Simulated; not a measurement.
# Infrared spectrum of BN from first principles

BN (space group P6₃mc, No. 186), a = 2.555 Å and c = 4.225 Å. The modes were computed with PBE from force constants that density-functional perturbation theory gave on 2 × 2 × 2 wavevectors (a plane-wave cutoff of 420 eV and 16 × 16 × 8 k-points), at the computed lattice constants. Each line is drawn with a width of 8 cm⁻¹, chosen for the plot; the lines are those of transverse modes, and the longitudinal ones of polar modes lie higher.

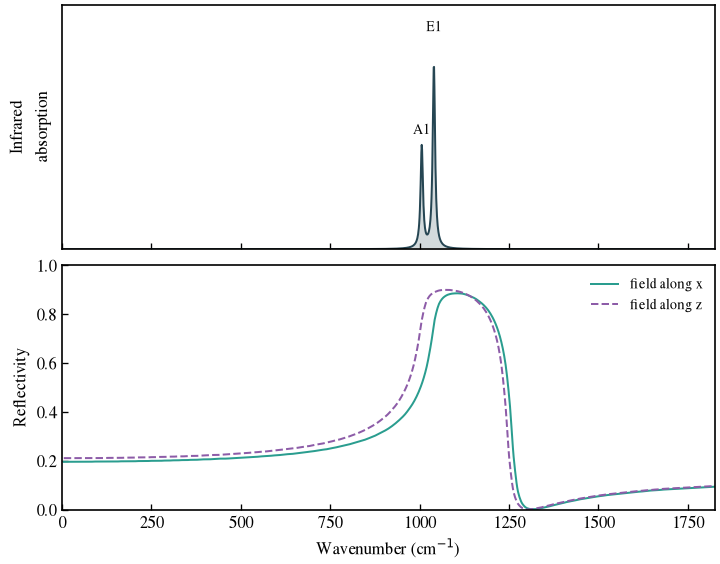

Of the 12 modes at the zone centre three are acoustic. The other 9 lie at six frequencies. The strongest infrared line is the E1 one at 1039.9 cm⁻¹. With the field along x more than 80 % of the light is reflected from about 1045 to 1200 cm⁻¹: the reststrahlen band. The reflectivity treats each mode as an oscillator whose damping is assumed to be 2 % of its frequency.

Run time: 87 s on 4 threads of Arm Neoverse V1, shared host (DFPT phonons, PBE, BN, 4 atoms, k-mesh 16×16×8, cutoff 420 eV, q-mesh 2×2×2).
